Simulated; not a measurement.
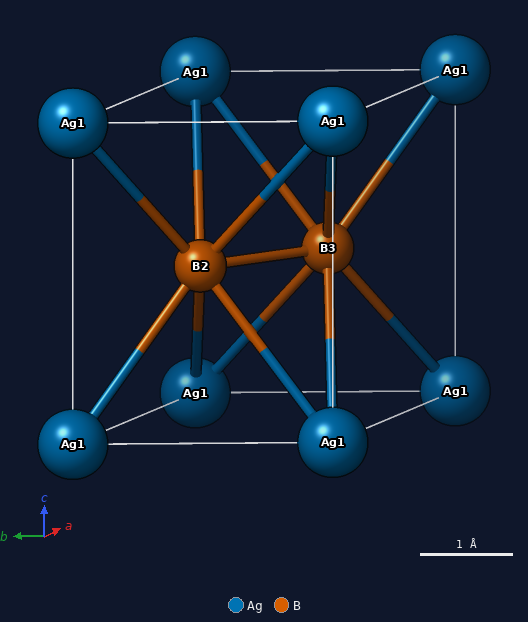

Figure 1. The structure (ball-and-stick view of the cell of the calculation, seen at an oblique angle; atoms are numbered from 1 in the order of the input). An atom can appear more than once, as a periodic image. Near neighbours in the periodic cell (some may lie outside the picture): Ag has 12 B at 2.44 Å; B has 6 Ag at 2.44 Å and 3 B at 1.64 Å.

AgB2: single-point calculation

The run: single-point calculation of AgB2 (P6/mmm, 3 atoms in the cell). Method and program: DFT, PBE, plane waves, PAW, no spin polarisation.

The structure derives from an entry of the Crystallography Open Database. Figures and captions count atoms from 1; the log counts them from 0 in places.

**Input file**
```yaml
crystal:
  lattice:
    - [2.84425750567, 1.418956162126e-32, -3.042504894141e-18]
    - [-1.422128752835, 2.463199254815, 1.52125244707e-18]
    - [-3.285903488834e-18, 3.921461784372e-34, 3.60453860057]
  atoms:
    - { symbol: Ag, position: [-1.177227551083e-34, 1.956183669443e-35, 1.854603075344e-68] }
    - { symbol: B, position: [0.3333333333333, 0.6666666666667, 0.5] }
    - { symbol: B, position: [0.6666666666667, 0.3333333333333, 0.5] }
basis:
  ecutwfc: 420
  ecutrho_ratio: 4
kpoints:
  mp_grid: { grid: [10, 10, 8] }
hamiltonian:
  xc: pbe
scf:
  occupations: { method: gaussian, width: 0.05 }
  lower_state_search: light
  algorithm: density_mixing
output:
  forces: true
  stress: true
```

Run on 4 threads of Arm Neoverse V1, 24 GiB of memory available, shared host.

Launched with:
```bash
dft run input.yaml --threads 4 --pin off --max-ram 8192MiB --backend cpu --events-out ev --progress --plain --runs-dir out
```

**The program's output**
```
Engine: dft, aarch64-unknown-linux-gnu
Pseudopotentials: kind: paw
Pseudopotential: Ag, paw, valence charge 19, recommended cutoff 420 eV (normal), Ag.paw
Pseudopotential: B, paw, valence charge 3, recommended cutoff 420 eV (normal), B.paw
Functional definition: PBE
  parameter kappa = 0.804
  parameter beta = 0.06672455060314922
  exchange = pbe_x(kappa = kappa, mu = beta*pi^2/3)
  correlation = pbe_c(beta = beta)
Crystal: 3 atoms, lattice volume = 25.253 Å³
Basis set: ecut = 420 eV, 493 PW (Γ), exchange–correlation on 40×40×50 points (8 copies of the dense FFT grid, shifted against one another)
Bands: 17, of which v1, the nominal top of the filled ones, is band 13 counted from 1 (12 counted from 0)
Symmetry: 24 space group operations
Space group: P6/mmm (ITA 191), of the structure as read, at distance tolerance 2.9e-5 Å
k-points: 70 of 800
Non-local potential: Ag, projectors of the file, l = 0: 3, l = 1: 2, l = 2: 2, l = 3: 1
Non-local potential: B, projectors of the file, l = 0: 2, l = 1: 2, l = 2: 1
PAW form: soft (Blöchl's): semilocal exchange-correlation on the pseudo side does not see the compensation charge
PAW one-centre angular grid: Ag, 590 points (default); XC on 64 Gauss nodes
PAW one-centre angular grid: B, 110 points (default); XC on 64 Gauss nodes
Initial density: superposition of atomic densities (neutral atoms: chi_scale 0, normalization atom), corrected by the library's trained network
Initial wavefunctions: pseudopotential atomic-orbital guess
Functional: x = pbe(κ = 0.804, μ = 0.2195149727645171), c = pbe(β = 0.06672455060314922)
SCF iter   1: F=—  HF=-7899.817325 eV  |F-HF|=—  |Δ(HF+E_count)|=         —  Δρ=8.11e-3  dr2=2.30e-2  ethr=1.77e-3  ⟨swp⟩=4.4  Hψ=5092  notcnv=0
preconditioner: auto → none  [insulator: Δε(μ)=0.070 eV  Ē_g=12.809 eV  σ=0.050 eV  W_gap=0.52  n_scr=8 (ndim 8)  ℏωp=30.5 eV  f_vac=0.000  D(μ)=0.45/eV (n_scr^D=2)  ε∞_Penn≈6.7]
SCF iter   2: F=—  HF=-7899.811152 eV  |F-HF|=—  |Δ(HF+E_count)|=   6.17e-3  Δρ=3.16e-3  dr2=3.08e-3  ethr=9.18e-5  ⟨swp⟩=2.0  Hψ=1976  notcnv=0  defer=17
SCF iter   3: F=—  HF=-7899.810387 eV  |F-HF|=—  |Δ(HF+E_count)|=   7.65e-4  Δρ=4.87e-4  dr2=6.89e-5  ethr=1.23e-5  ⟨swp⟩=2.0  Hψ=1536  notcnv=0  defer=17
SCF iter   4: F=—  HF=-7899.810365 eV  |F-HF|=—  |Δ(HF+E_count)|=   2.28e-5  Δρ=1.85e-4  dr2=6.62e-6  ethr=2.76e-7  ⟨swp⟩=2.2  Hψ=1692  notcnv=0  defer=17
SCF iter   5: F=—  HF=-7899.810364 eV  |F-HF|=—  |Δ(HF+E_count)|=   7.61e-7  Δρ=6.07e-5  dr2=1.04e-6  ethr=2.65e-8  ⟨swp⟩=2.4  Hψ=1758  notcnv=0  defer=17
SCF iter   6: F=-7899.810364 eV  HF=-7899.810364 eV  |F-HF|=2.91e-9  |Δ(HF+E_count)|=   1.46e-7  Δρ=5.24e-6  dr2=6.15e-9  ethr=4.00e-10  ⟨swp⟩=2.8  Hψ=4110  notcnv=0
SCF 1 converged in 6 iterations: F = -7899.810364 eV  dr2 = 6.15e-9
  greatest PAW one-centre occupation: 1.000 electrons in one spin orbital (limit 2), on the Ag atom at site 0 (counted from 0), in its partial waves of l = 0
```

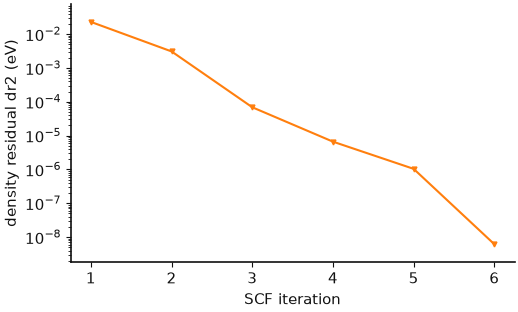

Figure 2. Convergence of the self-consistent field: density residual dr2 against the SCF iteration. The residual falls at every step.

```
SCF converged after 6 iterations
Free energy (F): -7899.810364 eV
Harris-Foulkes:  -7899.810364 eV  (|F-HF|=2.91e-9)
Internal energy: -7899.808668 eV  (E = F + TS)
E sigma→0 (E₀):  -7899.809516 eV
Entropy (-TS):   -0.001695 eV (-0.565 meV/atom)
Fermi energy:    18.210814 eV
--- Per-component energies (eV) ---
  E_band       = -164.166550
  E_kinetic    = 635.325163
  E_local      = -2389.932706  (includes V_loc(G=0)·N_el)
  E_nonlocal   = 106.152147
  E_hartree    = 1108.676718
  E_xc         = -253.216381
  E_vxc        = -316.698938  (∫ρ·V_xc dr)
  E_paw        = -4059.484784  (= ΣΔE_a)
  E_vpaw       = -416.367671  (= ΣTr[D̂ρ^β])
  E_aug_tail   = 0.000299  (compensation charges beyond the density's cutoff)
  E_ewald      = -3047.329124
  E_smearing   = -0.001695  (= −TS)
  E_closure    = 0.000000  (closes the sum)
  Σ components = -7899.810364   (vs F -7899.810364, Δ=0.00e0)
--- Forces (eV/Å), atoms counted from 1 ---
  atom   1  Ag     0.00000000    -0.00000000     0.00000000
  atom   2  B     -0.00000000    -0.00000000     0.00000000
  atom   3  B      0.00000000     0.00000000    -0.00000000
  max |Σ_I F_I| component: 3.70e-17 eV/Å
--- Stress (GPa, compression-positive) ---
       58.670764       0.000000      -0.000000
        0.000000      58.670764       0.000000
        0.000000       0.000000      58.692199
  P = ⅓ Tr σ = 58.6779 GPa (586.779 kbar)
```

**Key numbers**

```json
{"quantity": "outcome", "value": "converged"}
{"quantity": "space group (tolerance 0.01 Å)", "value": "P6/mmm (191)"}
{"quantity": "electrons treated", "value": "25"}
{"quantity": "free energy", "value": "−7899.8104 eV"}
{"quantity": "Fermi energy", "value": "18.211 eV"}
{"quantity": "pressure", "value": "58.68 GPa"}
{"quantity": "largest force (length of the vector)", "value": "under 0.001 eV/Å"}
{"quantity": "wall time", "value": "0.56 s (CPU time 1.8 s)"}
{"quantity": "peak memory", "value": "0.3 GiB"}
```

Settings chosen away from the usual ones: scf.lower_state_search = "light", scf.algorithm = "density_mixing". The cell is under a pressure of 59 GPa at this level, so it is not at its equilibrium volume.
